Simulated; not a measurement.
# Au_C in C (Fd-3m), charge +1, part 2 of 2

Wanted: the geometry of Au_C at charge +1 in C (Fd-3m), and the states that it brings. We take a cell of 128 host atoms with 1 C taken out and 1 Au put in.

Plane-wave PAW DFT, PBEsol; relaxation and single points of a defect supercell at fixed charge in a uniform background.

So far: The starting structure; Geometry, PBEsol.

**3. Single point**

Level of this step: plane-wave PAW DFT, PBEsol; single point of a charged defect supercell on the structure relaxed with PBEsol; PAW set soft_1.

The relaxed structure is kept and the sampling changed to a 2×2×2 shifted mesh. This run also reports how far each state near the gap is spread.

The sampling is now a 2×2×2 shifted mesh.

The input, qp1.point/input.yaml:

```yaml
crystal:
  checkpoint: "../qp1.relax.run"
  host: checkpoint
total_charge: 1
basis:
  ecutwfc: 420
  xc_grid: 2
hamiltonian:
  xc: pbesol
  pseudopotentials: { kind: paw, paw: { folder: soft_1 }, xc_functional: pbe }
kpoints:
  mp_grid: { grid: [2, 2, 2], shift: [0.5, 0.5, 0.5] }
scf:
  occupations: { method: fermi_dirac, width: 0.01 }
  max_iter: 80
output:
  forces: true
  eigenvalues: true
  charged_corrections:
    epsilon: 5.87
    static_epsilon: 5.87
    defect_position: [0.5, 0.5, 0.5]
  eigenstates: { localisation: true }
  populations: true
  band_densities: [{ bands: [v1, v1] }, { bands: [c1, c1] }]
  write_density: true
  write_potential: true
  volumetric_format: npy
checkpoint:
  read: "../qp1.relax.run"
  write: "../qp1.point.run"
  compress: false
  write_wavefunctions: false
  write_every: 100000
```

Started as:

```bash
$ dft run input.yaml --threads 4 --pin off --max-ram 7536MiB --backend cpu --events-out ev --progress --plain --runs-dir out
```

Numbers of over 12 decimals in the logs are rounded to 6 here.

The program printed:

```text
[...]
crystal.checkpoint: the structure is that of <dir>, a `relax` run, at its step 9: its result, under pbesol at a charge of 1 e; 128 atoms read, 0 with a starting moment; crystal.structure_sha256 for this input is
[...]
Crystal: 128 atoms, lattice volume = 718.100 Å³
Basis set: ecut = 420 eV, 14163 PW (Γ), exchange–correlation on 144×144×144 points (8 copies of the dense FFT grid, shifted against one another)
Bands: 391, of which v1, the nominal top of the filled ones, is band 263 counted from 1 (262 counted from 0)
Symmetry: 1 space group operations
[...]
k-points: 4 of 8 (time reversal used)
[...]
Stability of the state it starts from, as read at its close in the unpolarized treatment: not read negative (Ritz values of 1 − χ₀K, real part plus size of imaginary part, from 1.3 to 3.8, by its mixing steps under no symmetry)
[...]
iter 1 solved again at ethr=1.24e-4 eV; its pass at ethr=3.10e-3 eV (dr2=6.54e-1 eV) is discarded
[...]
SCF iter   7: F=-44336.091281 eV  HF=-44336.091281 eV  |F-HF|=7.25e-9  |Δ(HF+E_count)|=   4.41e-8  Δρ=1.25e-6  dr2=1.18e-8  ethr=1.90e-11  ⟨swp⟩=13.8  Hψ=10141  notcnv=0
SCF 1 converged in 7 iterations: F = -44336.091281 eV  dr2 = 1.18e-8
[...]
SCF converged after 7 iterations
Free energy (F): -44336.091281 eV
[...]
Internal energy: -44336.091279 eV  (E = F + TS)
E sigma→0 (E₀):  -44336.091280 eV
Entropy (-TS):   -0.000002 eV (-0.000 meV/atom)
Fermi energy:    15.451686 eV
[...]
--- Forces (eV/Å), atoms counted from 1 ---
  atom   1  C      0.03424258     0.03853759     0.03801001
  atom   2  C     -0.04020620    -0.03287709    -0.03275741
  [... 50 atoms left out ...]
  atom  53  C     -0.00708517     0.02562118     0.02871411
  atom  54  C      0.17347217    -0.02231579    -0.03069864
  [... 6 atoms left out ...]
  atom  61  C      0.05096990    -0.08286136    -0.15842067
  [... 16 atoms left out ...]
  atom  78  C      0.10277514     0.44390419     0.33589547
  atom  79  C     -0.23075238     0.16328584    -0.14466465
  [... 4 atoms left out ...]
  atom  84  C      0.09597524     0.32768387     0.41402229
  atom  85  Au     0.03993057    -0.25543312    -0.22457939
  atom  86  C     -0.20739833     0.05721554     0.04817313
  [... 4 atoms left out ...]
  atom  91  C     -0.22877276    -0.14957925     0.16488109
  [... 25 atoms left out ...]
  atom 117  C     -0.03890533    -0.09624277    -0.09704138
  [... 11 atoms left out ...]
  max |Σ_I F_I| component: 3.24e-5 eV/Å
--- Charged-cell corrections in eV (Makov–Payne, q = +1.000 e, ε = 5.870) ---
[...]
E_corr1          = +0.395605  (monopole, q²α_M/2εL)
[...]
--- Band table (eV) ---
[...]
[... further k-points left out ...]
--- Löwdin populations: 128 sites ---
  site symbol       q [e]
     0      C      3.9823
     1      C      3.9818
  [... 50 atoms left out ...]
    52      C      3.9991
    53      C      4.0922
  [... 6 atoms left out ...]
    60      C      3.9919
  [... 16 atoms left out ...]
    77      C      4.1441
    78      C      4.0120
  [... 4 atoms left out ...]
    83      C      4.1377
    84     Au     17.6771
    85      C      4.2122
  [... 4 atoms left out ...]
    90      C      4.0106
  [... 25 atoms left out ...]
   116      C      4.0219
  [... 11 atoms left out ...]
  spilling = 0.003451 (of n_electrons = 526.000000)
--- Band densities, each state counted as filled ---
  window                                       electrons  max residual (eV)  cut levels
  bands: [v1, v1]                               2.000000             2.0e-9           0
  bands: [c1, c1]                               2.000000             3.1e-4           0
```

Elapsed: 56 s, on 4 threads of Intel Xeon Platinum 8488C (Sapphire Rapids), shared host; peak memory 5 GiB.

In the SCF lines HF is the Harris–Foulkes energy and dr2 the Hartree energy of the density residual, in eV; the loop may stop once dr2 is under the threshold and the program's other checks hold. Hψ counts applications of the Hamiltonian.

Under PBEsol at a 2×2×2 shifted mesh the largest force component on this structure is 0.44 eV/Å, so it isn't at rest in these settings.

From eigenstates.tsv, first k-point; energies on the run's zero. The participation number counts the atoms that a state is spread over, of 128; bands count from 0.

```csv
spin,band,energy (eV),occupation,participation,largest share on,share
both,257,12.640,2.00,116.6,C10,0.01
both,258,12.684,2.00,114.8,C100,0.01
both,259,13.123,2.00,113.9,C1,0.01
both,260,13.583,2.00,115.2,C1,0.01
both,261,13.606,2.00,114.8,C1,0.01
both,262,15.341,2.00,9.5,C86,0.23
both,263,15.920,0.00,8.9,C54,0.25
both,264,15.989,0.00,9.2,Au85,0.19
both,265,18.425,0.00,116.7,C76,0.01
both,266,18.498,0.00,116.5,C128,0.02
both,267,18.503,0.00,114.6,C53,0.02
```

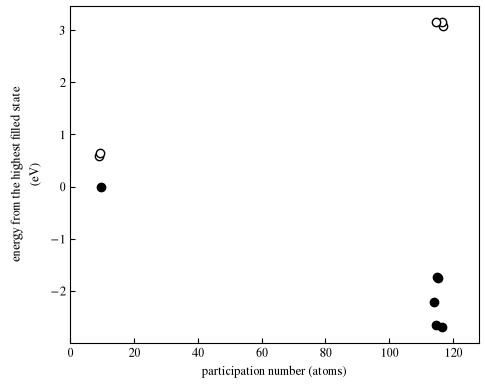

States next to the filling edge at the first k-point: energy against spread. Filled marks are occupied, open marks empty.

Under PBEsol at the first k-point of a 2×2×2 shifted mesh, the highest filled state is spread over 10 of 128 atoms, and the lowest empty one, 0.58 eV above it, is spread over 9 of 128 atoms.

Löwdin populations of the atoms near the centre, and their excess over far atoms of the same element, which can also hold differences between inequivalent host sites (the log counts sites from 0):

```csv
atom,distance from the centre (Å),electrons,excess
Au85,0.10,17.677,-
C54,1.82,4.092,0.110
C84,1.87,4.138,0.156
C78,1.88,4.144,0.162
C86,1.95,4.212,0.230
C91,2.53,4.011,0.029
C53,2.53,3.999,0.017
C79,2.54,4.012,0.030
```

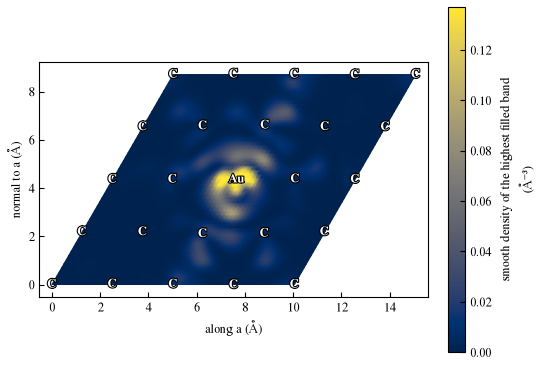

Smooth density of the highest filled band in the ac plane at fractional y = 0.500, through the centre, with atoms of C and Au within 0.45 Å of it.

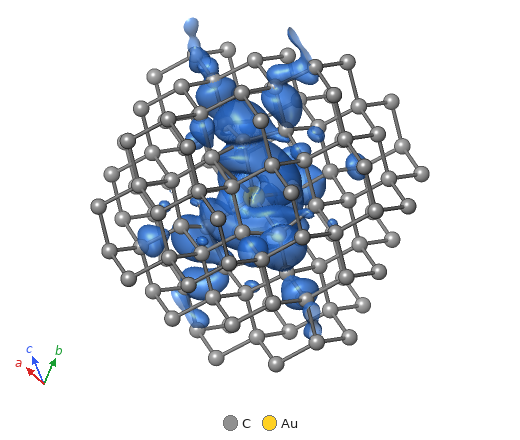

Surface of smooth density of the highest filled band = 0.013 Å⁻³, which holds about 70 % of the integral of its size. Atoms within 5.5 Å of the centre are drawn.

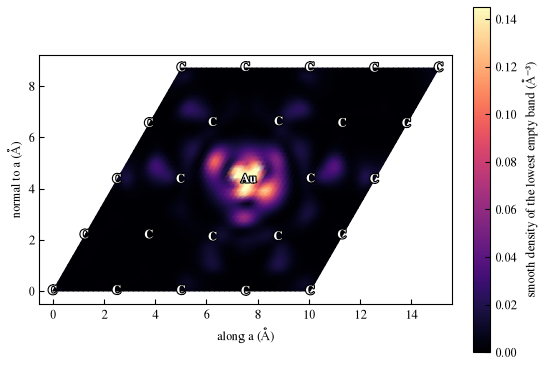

Smooth density of the lowest empty band in the ac plane at fractional y = 0.500, through the centre, with atoms of C and Au within 0.45 Å of it.

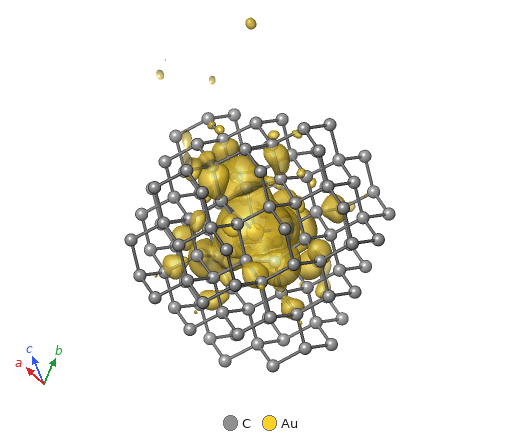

Surface of smooth density of the lowest empty band = 0.011 Å⁻³, which holds about 70 % of the integral of its size. Atoms within 5.5 Å of the centre are drawn.

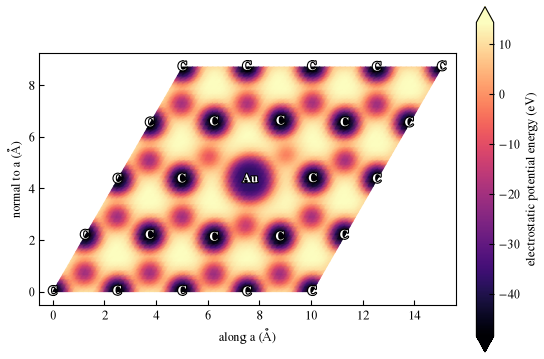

Electrostatic potential energy in the ac plane at fractional y = 0.500, through the centre, with atoms of C and Au within 0.45 Å of it. With pseudopotentials it is smooth inside the atoms' cores, unlike the true potential.

**4. Outcome**

| Item | Value |
| --- | --- |
| charge | +1 |
| total moment | none, the run has no spin polarisation |
| energy gained in the first finished relaxation of this state as set up | 28.57 eV, from the randomly displaced start |
| largest displacement from the ideal sites | 0.42 Å |
| neighbours of Au85 | C 1.87, C 1.88, C 1.89, C 1.90, C 2.45, C 2.52, C 2.53, C 2.53, C 2.54, C 2.56, C 2.56 Å |
| correction by place-levels, image charge and alignment (PBEsol) | 0.79 eV |
| move of Au85 off its site | 0.10 Å |
| highest filled state at the first k-point | spread over 10 of 128 atoms |
| lowest empty state at the first k-point | 0.58 eV above it, spread over 9 of 128 atoms |

**Reading.** At charge +1 the cell relaxes by 28.57 eV from its start (a figure that depends in part on that start) in its first finished relaxation; after the last one (PBEsol) atoms stand up to 0.42 Å from the ideal sites; at the first k-point the highest filled state is spread over 10 of 128 atoms and the lowest empty one lies 0.58 eV above it. place-levels (PBEsol) holds charge +1 at 2 μB (lowest) and 0 μB (0.02 eV over the lowest), and puts (+1/0) at 1.46 eV above the valence top, with a gap of 4.02 eV. The energy fell by 28.572 eV from the randomly displaced start; against the sites as typed, C86 ends farthest off, by 0.42 Å, once the mean shift is taken out. Limits: PBEsol makes the gap too small and tends to spread out bound carriers; spin–orbit coupling, which can matter with heavy atoms, is left out; force components of up to 0.44 eV/Å remain in a run at the final settings.

[Logs are printed without paths, hosts, clocks, repeated set-up lines and the standing remarks that a program may print on its own settings, such as how far it seeks lower states.]

[Hosts, paths, dates, database ids (printed as entryN), source tags and the programs' standing remarks are cut or masked in the printed files.]

[A defect's name tells the site on which it was built; relaxed atoms can leave that site.]

[For some hosts the program warned that the k-mesh of the response run may be too coarse for force constants and the static dielectric constant; such warnings are not shown here.]
